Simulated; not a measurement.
**Optical response of a layer of HgSe (model structure)**

Aim: how much light one layer of HgSe (model structure) absorbs, and at which energies. The structure is a model built here, which may or may not match a known phase.

Method: DFT, PBE, plane-wave PAW, default files, scalar-relativistic, independent-particle optical response without local fields.

## 1. Starting point

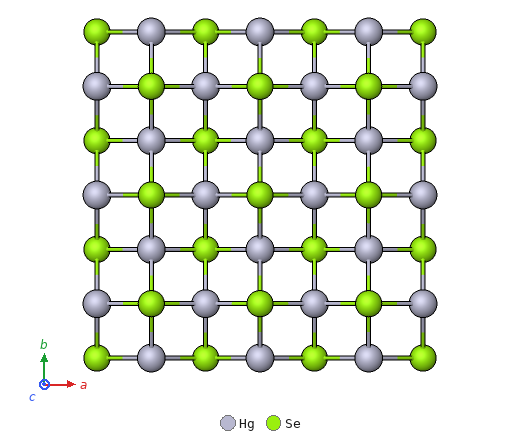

The starting structure, seen from above (mercury light grey, selenium green). 3×3×1 cells are drawn. Some periodic images of atoms are drawn too.

The cell holds 4 atoms: 2 Hg and 2 Se. Its edges and angles: a = 4.260 Å, b = 4.260 Å, c = 30.002 Å, α = 90.0°, β = 90.0°, γ = 90.0°. All Zn replaced by Hg in a single layer of ZnSe. Vacuum lies along c. The height across the vacuum is the one that the program set for its solve, not the one typed.

## 2. Relaxation

Spectra hang on bond lengths, so the cell is first brought to its minimum.

This step: DFT, PBE, plane-wave PAW, default files, scalar-relativistic, relaxation.

Contents of input.yaml:

```yaml
crystal:
  lattice:
    - [4.26046778, 0.0, 0.0]
    - [0.0, 4.26046778, 0.0]
    - [0.0, 0.0, 18.9900116]
  atoms:
    - { symbol: Hg, position: [0.0, 0.5, 0.5] }
    - { symbol: Hg, position: [0.5, 0.0, 0.5] }
    - { symbol: Se, position: [0.0, 0.0, 0.41834628] }
    - { symbol: Se, position: [0.5, 0.5, 0.58165372] }
  periodic: [true, true, false]
kpoints:
  mp_grid: { grid: [6, 6, 1] }
scf:
  occupations: { method: fermi_dirac, width: 0.05 }
hamiltonian:
  xc: pbe
  pseudopotentials: { kind: paw }
output:
  forces: true
  stress: true
relax:
  f_tol: 0.02
  max_steps: 50
  cell: {}
```

Run with:

```bash
> dft run input.yaml --threads 4 --pin off --max-ram 8192MiB --backend cpu --events-out ev --progress --plain --runs-dir out
```

Numbers of over 12 decimals in the logs are rounded to 6 here.

The log of the run:

```text
Warning: crystal.periodic: the lattice vector that does not repeat stood 0.000° off the slab's normal, 18.990 Å along it as the deck builds it. The run solves the slab on a vector along the normal, 30.002 Å long, with every atom where it was (on the deck's vector they left 15.89 Å outside them, and the widest stretch free of ions among them is 1.55 Å). A fractional position that the run reports is one of the run's ce [...]
crystal.periodic: the lattice vector that does not repeat stood 0.000° off the slab's normal, 18.990 Å along it as the deck builds it. The run solves the slab on a vector along the normal, 30.002 Å long, with every atom where it was (on the deck's vector they left 15.89 Å outside them, and the widest stretch free of ions among them is 1.55 Å). A fractional position that the run reports is one of the run's cell, which [...]
Engine: dft, x86_64-unknown-linux-gnu
Pseudopotentials: kind: paw
Pseudopotential: Hg, paw, valence charge 20, recommended cutoff 420 eV (normal), Hg.paw
Pseudopotential: Se, paw, valence charge 16, recommended cutoff 420 eV (normal), Se.paw
Functional definition: PBE
  parameter kappa = 0.804
  parameter beta = 0.066725
  exchange = pbe_x(kappa = kappa, mu = beta*pi^2/3)
  correlation = pbe_c(beta = beta)
Crystal: 4 atoms, lattice volume = 544.592 Å³
Basis set: ecut = 420 eV, 10573 PW (Γ), exchange–correlation on 60×60×432 points (8 copies of the dense FFT grid, shifted against one another)
Bands: 44, of which v1, the nominal top of the filled ones, is band 36 counted from 1 (35 counted from 0)
Symmetry: 16 space group operations
Space group: P4/nmm (ITA 129), of the structure as read, at distance tolerance 8.2e-5 Å
k-points: 10 of 36
Non-local potential: Hg, projectors of the file, l = 0: 3, l = 1: 2, l = 2: 2, l = 3: 1
Non-local potential: Se, projectors of the file, l = 0: 2, l = 1: 2, l = 2: 3, l = 3: 1
PAW form: soft (Blöchl's): semilocal exchange-correlation on the pseudo side does not see the compensation charge
PAW one-centre angular grid: Hg, 590 points (default); XC on 64 Gauss nodes
PAW one-centre angular grid: Se, 590 points (default); XC on 64 Gauss nodes
Initial density: superposition of atomic densities (neutral atoms: chi_scale 0, normalization atom), corrected by the library's trained network
Initial wavefunctions: pseudopotential atomic-orbital guess
Functional: x = pbe(κ = 0.804, μ = 0.219515), c = pbe(β = 0.066725)
SCF iter   1: F=—  HF=-38564.344475 eV  |F-HF|=—  |Δ(HF+E_count)|=         —  Δρ=1.46e-3  dr2=1.87e-2  ethr=1.77e-3  ⟨swp⟩=18.4  Hψ=3013  notcnv=0  defer=5
preconditioner: auto → Resta (q_TF=auto, 1.947 Å⁻¹)  ε∞=1.7  [insulator: Δε(μ)=0.984 eV  Ē_g=11.177 eV  σ=0.050 eV  W_gap=1.00  n_scr=70 (ndim 8)  ℏωp=9.5 eV  f_vac=0.799  D(μ)=0.00/eV (n_scr^D=0)  ε∞_Penn≈1.7  vacuum switching on, ρ_ref=9.1e-3 e/Å³]
SCF iter   2: F=—  HF=-38564.345265 eV  |F-HF|=—  |Δ(HF+E_count)|=   7.90e-4  Δρ=5.99e-4  dr2=2.11e-3  ethr=2.59e-5  ⟨swp⟩=3.5  Hψ=1190  notcnv=0  defer=31
SCF iter   3: F=—  HF=-38564.345098 eV  |F-HF|=—  |Δ(HF+E_count)|=   1.67e-4  Δρ=2.48e-4  dr2=3.64e-4  ethr=2.94e-6  ⟨swp⟩=4.5  Hψ=1016  notcnv=0  defer=31
SCF iter   4: F=—  HF=-38564.345404 eV  |F-HF|=—  |Δ(HF+E_count)|=   3.06e-4  Δρ=5.65e-5  dr2=1.87e-5  ethr=5.05e-7  ⟨swp⟩=3.0  Hψ=701  notcnv=0  defer=31
SCF iter   5: F=—  HF=-38564.345455 eV  |F-HF|=—  |Δ(HF+E_count)|=   5.08e-5  Δρ=2.33e-5  dr2=3.21e-6  ethr=2.60e-8  ⟨swp⟩=3.8  Hψ=1058  notcnv=0  defer=31
SCF iter   6: F=—  HF=-38564.345463 eV  |F-HF|=—  |Δ(HF+E_count)|=   8.27e-6  Δρ=5.08e-6  dr2=2.19e-7  ethr=4.46e-9  ⟨swp⟩=3.0  Hψ=676  notcnv=0  defer=31
SCF iter   7: F=-38564.345464 eV  HF=-38564.345464 eV  |F-HF|=1.90e-8  |Δ(HF+E_count)|=   4.65e-7  Δρ=1.30e-6  dr2=1.07e-8  ethr=1.39e-10  ⟨swp⟩=7.0  Hψ=1856  notcnv=0
SCF 1 converged in 7 iterations: F = -38564.345464 eV  dr2 = 1.07e-8
  greatest PAW one-centre occupation: 1.000 electrons in one spin orbital (limit 2), on the Hg atom at site 1 (counted from 0), in its partial waves of l = 0
relax step   1: F+E_penalty+E_count = -38564.34546394 eV  Δ(F+E_penalty+E_count) = +0.000e0 eV  max|allowed force component| = 2.105e0 eV/Å  Δτ_max = 0.0000 Å  P = +7.474 N/m  Ω = 544.592 Å³  fix = [c, alpha, beta]  reactions: c +0.000 N/m  (7 SCF iters, dr2 threshold 1.00e-7 eV, accepted)
Crystal: 4 atoms, lattice volume = 560.500 Å³
Basis set: ecut = 420 eV, 10973 PW (Γ), exchange–correlation on 60×60×432 points (8 copies of the dense FFT grid, shifted against one another)
Initial density: handed on by an earlier stage of this run
Initial wavefunctions: those handed on with the density
iter 1 solved again at ethr=5.73e-5 eV; its pass at ethr=3.10e-3 eV (dr2=4.12e-2 eV) is discarded
SCF iter   1: F=—  HF=-38564.882496 eV  |F-HF|=—  |Δ(HF+E_count)|=         —  Δρ=2.82e-3  dr2=4.29e-2  ethr=5.73e-5  ⟨swp⟩=3.4  Hψ=2871  notcnv=0
preconditioner: auto → Resta (q_TF=auto, 1.938 Å⁻¹)  ε∞=1.8  [insulator: Δε(μ)=1.087 eV  Ē_g=10.668 eV  σ=0.050 eV  W_gap=1.00  n_scr=70 (ndim 8)  ℏωp=9.4 eV  f_vac=0.788  D(μ)=0.00/eV (n_scr^D=0)  ε∞_Penn≈1.8  vacuum switching on, ρ_ref=8.3e-3 e/Å³]
SCF iter   2: F=—  HF=-38564.874311 eV  |F-HF|=—  |Δ(HF+E_count)|=   8.18e-3  Δρ=1.21e-3  dr2=8.00e-3  ethr=5.73e-5  ⟨swp⟩=2.2  Hψ=700  notcnv=0
SCF iter   3: F=—  HF=-38564.873705 eV  |F-HF|=—  |Δ(HF+E_count)|=   6.06e-4  Δρ=6.19e-4  dr2=1.71e-3  ethr=1.11e-5  ⟨swp⟩=3.6  Hψ=951  notcnv=0
SCF iter   4: F=—  HF=-38564.873892 eV  |F-HF|=—  |Δ(HF+E_count)|=   1.87e-4  Δρ=1.40e-4  dr2=7.15e-5  ethr=2.38e-6  ⟨swp⟩=2.7  Hψ=724  notcnv=0  defer=3
SCF iter   5: F=—  HF=-38564.873907 eV  |F-HF|=—  |Δ(HF+E_count)|=   1.56e-5  Δρ=3.08e-5  dr2=5.22e-6  ethr=9.94e-8  ⟨swp⟩=3.1  Hψ=815  notcnv=0  defer=3
SCF iter   6: F=-38564.873910 eV  HF=-38564.873910 eV  |F-HF|=4.38e-7  |Δ(HF+E_count)|=   2.54e-6  Δρ=6.94e-6  dr2=1.98e-7  ethr=5.56e-10  ⟨swp⟩=5.7  Hψ=2435  notcnv=0
SCF 2 converged in 6 iterations: F = -38564.873910 eV  dr2 = 1.98e-7
relax step   2: F+E_penalty+E_count = -38564.87391044 eV  Δ(F+E_penalty+E_count) = -5.284e-1 eV  max|allowed force component| = 1.267e-2 eV/Å  Δτ_max = 0.1951 Å  P = +2.010 N/m  Ω = 560.500 Å³  energy of the carried Pulay correction = -6.367e-4 eV  fix = [c, alpha, beta]  reactions: c +0.000 N/m  (6 SCF iters, dr2 threshold 4.00e-7 eV, accepted)
Crystal: 4 atoms, lattice volume = 591.110 Å³
Basis set: ecut = 420 eV, 11661 PW (Γ), exchange–correlation on 60×60×432 points (8 copies of the dense FFT grid, shifted against one another)
iter 1 solved again at ethr=2.17e-5 eV; its pass at ethr=3.10e-3 eV (dr2=1.56e-2 eV) is discarded
SCF iter   1: F=—  HF=-38564.969063 eV  |F-HF|=—  |Δ(HF+E_count)|=         —  Δρ=1.29e-3  dr2=1.70e-2  ethr=2.17e-5  ⟨swp⟩=3.9  Hψ=2885  notcnv=0
preconditioner: auto → Resta (q_TF=auto, 1.921 Å⁻¹)  ε∞=1.8  [insulator: Δε(μ)=0.805 eV  Ē_g=10.574 eV  σ=0.050 eV  W_gap=1.00  n_scr=70 (ndim 8)  ℏωp=9.2 eV  f_vac=0.794  D(μ)=0.00/eV (n_scr^D=0)  ε∞_Penn≈1.8  vacuum switching on, ρ_ref=8.1e-3 e/Å³]
SCF iter   2: F=—  HF=-38564.965126 eV  |F-HF|=—  |Δ(HF+E_count)|=   3.94e-3  Δρ=5.73e-4  dr2=2.32e-3  ethr=2.17e-5  ⟨swp⟩=2.3  Hψ=649  notcnv=0
SCF iter   3: F=—  HF=-38564.964726 eV  |F-HF|=—  |Δ(HF+E_count)|=   4.00e-4  Δρ=2.66e-4  dr2=4.34e-4  ethr=3.22e-6  ⟨swp⟩=3.0  Hψ=709  notcnv=0
SCF iter   4: F=—  HF=-38564.964690 eV  |F-HF|=—  |Δ(HF+E_count)|=   3.57e-5  Δρ=6.04e-5  dr2=1.43e-5  ethr=6.03e-7  ⟨swp⟩=3.0  Hψ=762  notcnv=0
SCF iter   5: F=—  HF=-38564.964651 eV  |F-HF|=—  |Δ(HF+E_count)|=   3.86e-5  Δρ=1.54e-5  dr2=1.06e-6  ethr=1.98e-8  ⟨swp⟩=3.4  Hψ=940  notcnv=0
SCF iter   6: F=-38564.964652 eV  HF=-38564.964652 eV  |F-HF|=5.56e-8  |Δ(HF+E_count)|=   8.81e-7  Δρ=2.20e-6  dr2=1.78e-8  ethr=5.56e-10  ⟨swp⟩=6.8  Hψ=1952  notcnv=0
SCF 3 converged in 6 iterations: F = -38564.964652 eV  dr2 = 1.78e-8
relax step   3: F+E_penalty+E_count = -38564.96465242 eV  Δ(F+E_penalty+E_count) = -9.074e-2 eV  max|allowed force component| = 1.070e-2 eV/Å  Δτ_max = 0.0648 Å  P = +0.931 N/m  Ω = 591.110 Å³  energy of the carried Pulay correction = -1.812e-3 eV  fix = [c, alpha, beta]  reactions: c +0.000 N/m  (6 SCF iters, dr2 threshold 4.00e-7 eV, accepted)
[...]
relax step   4: F+E_penalty+E_count = -38564.99295220 eV  Δ(F+E_penalty+E_count) = -2.830e-2 eV  max|allowed force component| = 5.558e-3 eV/Å  Δτ_max = 0.0518 Å  P = +0.165 N/m  Ω = 617.783 Å³  energy of the carried Pulay correction = -2.785e-3 eV  fix = [c, alpha, beta]  reactions: c +0.000 N/m  (6 SCF iters, dr2 threshold 4.00e-7 eV, accepted)
[...]
relax step   5: F+E_penalty+E_count = -38564.99406761 eV  Δ(F+E_penalty+E_count) = -1.115e-3 eV  max|allowed force component| = 5.263e-3 eV/Å  Δτ_max = 0.0138 Å  P = +0.011 N/m  Ω = 624.422 Å³  energy of the carried Pulay correction = -3.021e-3 eV  fix = [c, alpha, beta]  reactions: c +0.000 N/m  (6 SCF iters, dr2 threshold 3.96e-8 eV, accepted)
Basis set: ecut = 420 eV, 12205 PW (Γ), exchange–correlation on 64×64×432 points (8 copies of the dense FFT grid, shifted against one another)
Initial wavefunctions: pseudopotential atomic-orbital guess (no wavefunctions were taken with the density)
iter 1 solved again at ethr=1.77e-6 eV; its pass at ethr=3.10e-3 eV (dr2=1.28e-3 eV) is discarded
SCF iter   1: F=—  HF=-38564.966408 eV  |F-HF|=—  |Δ(HF+E_count)|=         —  Δρ=4.57e-4  dr2=5.70e-5  ethr=1.77e-6  ⟨swp⟩=4.9  Hψ=4271  notcnv=0
preconditioner: auto → Resta (q_TF=auto, 1.903 Å⁻¹)  ε∞=1.7  [insulator: Δε(μ)=0.498 eV  Ē_g=10.354 eV  σ=0.050 eV  W_gap=0.98  n_scr=70 (ndim 8)  ℏωp=8.9 eV  f_vac=0.799  D(μ)=0.03/eV (n_scr^D=0)  ε∞_Penn≈1.7  vacuum switching on, ρ_ref=7.8e-3 e/Å³]
SCF iter   2: F=—  HF=-38564.986088 eV  |F-HF|=—  |Δ(HF+E_count)|=   1.97e-2  Δρ=2.29e-4  dr2=1.11e-5  ethr=7.92e-8  ⟨swp⟩=3.8  Hψ=957  notcnv=0
SCF iter   3: F=—  HF=-38564.993699 eV  |F-HF|=—  |Δ(HF+E_count)|=   7.61e-3  Δρ=9.95e-5  dr2=3.97e-6  ethr=1.54e-8  ⟨swp⟩=3.9  Hψ=897  notcnv=0
SCF iter   4: F=—  HF=-38564.996302 eV  |F-HF|=—  |Δ(HF+E_count)|=   2.60e-3  Δρ=1.03e-5  dr2=5.94e-7  ethr=5.51e-9  ⟨swp⟩=3.6  Hψ=923  notcnv=0  defer=1
SCF iter   5: F=—  HF=-38564.996342 eV  |F-HF|=—  |Δ(HF+E_count)|=   4.02e-5  Δρ=3.05e-6  dr2=1.16e-7  ethr=8.25e-10  ⟨swp⟩=3.3  Hψ=794  notcnv=0  defer=1
SCF iter   6: F=—  HF=-38564.996345 eV  |F-HF|=—  |Δ(HF+E_count)|=   3.29e-6  Δρ=6.95e-7  dr2=3.53e-9  ethr=1.62e-10  ⟨swp⟩=3.0  Hψ=717  notcnv=0  defer=1
SCF iter   7: F=—  HF=-38564.996346 eV  |F-HF|=—  |Δ(HF+E_count)|=   4.52e-7  Δρ=2.82e-7  dr2=5.13e-10  ethr=4.91e-12  ⟨swp⟩=3.4  Hψ=931  notcnv=0  defer=1
SCF iter   8: F=—  HF=-38564.996346 eV  |F-HF|=—  |Δ(HF+E_count)|=   4.77e-8  Δρ=5.82e-8  dr2=2.80e-11  ethr=1.00e-12  ⟨swp⟩=3.1  Hψ=755  notcnv=0  defer=1
SCF iter   9: F=-38564.996346 eV  HF=-38564.996346 eV  |F-HF|=7.64e-10  |Δ(HF+E_count)|=  4.44e-10  Δρ=1.08e-8  dr2=1.09e-12  ethr=1.00e-12  ⟨swp⟩=8.7  Hψ=2292  notcnv=0
SCF 6 converged in 9 iterations: F = -38564.996346 eV  dr2 = 1.09e-12
relax step   6: F+E_penalty+E_count = -38564.99634575 eV  Δ(F+E_penalty+E_count) = -2.278e-3 eV  max|allowed force component| = 5.863e-3 eV/Å  Δτ_max = 0.0000 Å  P = +0.013 N/m  Ω = 624.422 Å³  fix = [c, alpha, beta]  reactions: c +0.000 N/m  stress off target by 1.32e-2 N/m on what of the cell is left free  SCF on the basis re-selected at this cell (its energy is not comparable with the rows above)  (9 SCF iters)
basis re-selected at this cell: Δ(F+E_penalty+E_count) = -2.278e-3 eV, ΔP = +0.002 N/m vs the last step (what re-selecting the basis moved, of the pressure what is left beyond the Pulay correction that the steps carried, after the strain that the cell walked since its last selection, with what the two solves' SCF thresholds leave and, on support functions, any second-order correction that the steps lacked; it is no measure of the basis error at this ecutwfc). The dense FFT grid was sized anew with the basis: this SCF ran on 32×32×216 points, the steps before it on 30×30×216, so part of this shift can come from that change (see relax.cell in the input reference). [rest of the remark cut]
SCF converged after 9 iterations
Free energy (F): -38564.996346 eV
Harris-Foulkes:  -38564.996346 eV  (|F-HF|=7.64e-10)
Internal energy: -38564.995891 eV  (E = F + TS)
E sigma→0 (E₀):  -38564.996118 eV
Entropy (-TS):   -0.000455 eV (-0.114 meV/atom)
Fermi energy:    -5.545311 eV
--- Per-component energies (eV) ---
  E_band       = -2757.805092
  E_kinetic    = 1439.317382
  E_local      = -149990.725180  (includes V_loc(G=0)·N_el)
  E_nonlocal   = -1043.584855
  E_hartree    = 73999.229469
  E_xc         = -646.153996
  E_vxc        = -716.709513  (∫ρ·V_xc dr)
  E_paw        = -23711.925926  (= ΣΔE_a)
  E_vpaw       = -444.562312  (= ΣTr[D̂ρ^β])
  E_aug_tail   = 0.000696  (compensation charges beyond the density's cutoff)
  E_ewald      = 61388.846519
  E_smearing   = -0.000455  (= −TS)
  E_closure    = 0.000000  (closes the sum)
  Σ components = -38564.996346   (vs F -38564.996346, Δ=0.00e0)
--- Forces (eV/Å), atoms counted from 1 ---
  atom   1  Hg     0.00000000     0.00000000    -0.00000000
  atom   2  Hg     0.00000000     0.00000000     0.00000000
  atom   3  Se     0.00000000     0.00000000     0.00586334
  atom   4  Se     0.00000000     0.00000000    -0.00586334
  max |Σ_I F_I| component: 0.00e0 eV/Å
--- 2D stress c σ (N/m, compression-positive) ---
        0.013210       0.000000       0.000000
        0.000000       0.013210       0.000000
        0.000000       0.000000       0.000000
  P = ½ c Tr σ = 0.0132 N/m
--- Relaxed structure (5 steps of the walk, 5 accepted, 1 SCFs on fresh bases) ---
  F+E_penalty+E_count = -38564.99634575 eV   max|allowed force component| = 5.863e-3 eV/Å   (the final SCF, on the basis selected at the relaxed cell)
  cell:  # Å, volume = 624.4216 Å³
    - [4.562058, 0.0, 0.0]
    - [0.0, 4.562058, 0.0]
    - [0.0, 0.0, 30.002420]
  atoms:
    - { symbol: Hg, position: [0, 0.5, 0.316475] }
    - { symbol: Hg, position: [0.5, 0, 0.316475] }
    - { symbol: Se, position: [0, 0, 0.262635] }
    - { symbol: Se, position: [0.5, 0.5, 0.370314] }
```

Elapsed: 14 s, on 4 threads of Intel Xeon Platinum 8559C (Emerald Rapids), shared host; peak memory 1.1 GiB.

With the open boundary the program solves in a cell lengthened to 30.0 Å along the normal; volumes below are of that cell.

The steps of the relaxation:

```csv
step,energy less that of the first step (eV),largest force component (eV/Å),volume (Å³)
1,0.0000,2.1055,544.59
2,-0.5284,0.0127,560.50
3,-0.6192,0.0107,591.11
4,-0.6475,0.0056,617.78
5,-0.6486,0.0053,624.42
6*,-0.6509,0.0059,624.42
```

Relaxation steps marked * repeat the geometry before them on a plane-wave basis chosen anew for their cell, so energy and pressure can jump there.

Forces are held to the 16 operations that the run works with; a distortion that breaks them can't arise in this run.

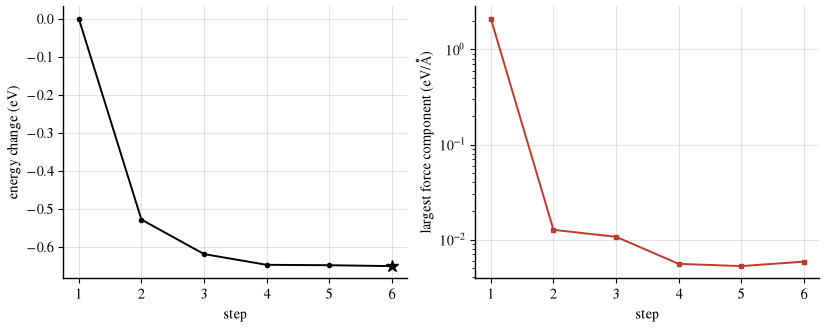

Energy and largest force along the relaxation. Stars mark steps on a basis chosen anew.

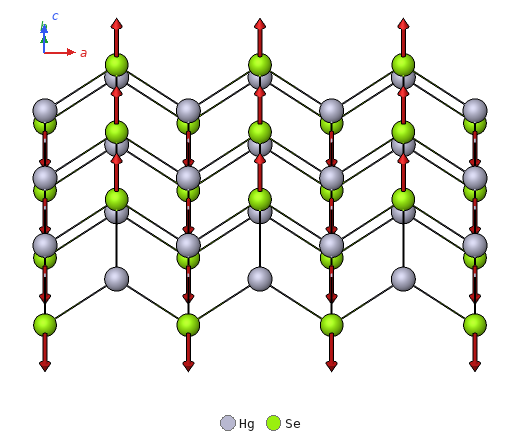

Displacements in the relaxation, exaggerated, measured against the changing cell; the longest in the cell stands for 0.06 Å. 3×3×1 cells are drawn. Some periodic images of atoms are drawn too.

```csv
cell as run,before,after,change
a (Å),4.260,4.562,+7.1 %
b (Å),4.260,4.562,+7.1 %
```

The atoms that moved most (Å, along periodic axes as changes of fractional coordinates times the final cell, across vacuum about the mean position):

```csv
atom,dx,dy,dz,length
Se3,0.000,0.000,-0.065,0.065
Se4,0.000,0.000,0.065,0.065
```

The relaxation ends with a largest force component of 0.0059 eV/Å.

(Continued in part 2 of 2.)

[Logs are printed without paths, hosts, clocks, repeated set-up lines and the standing remarks that a program may print on its own settings, such as how far it seeks lower states.]

[Hosts, paths, dates, database ids (printed as entryN), source tags and the programs' standing remarks are cut or masked in the printed files.]
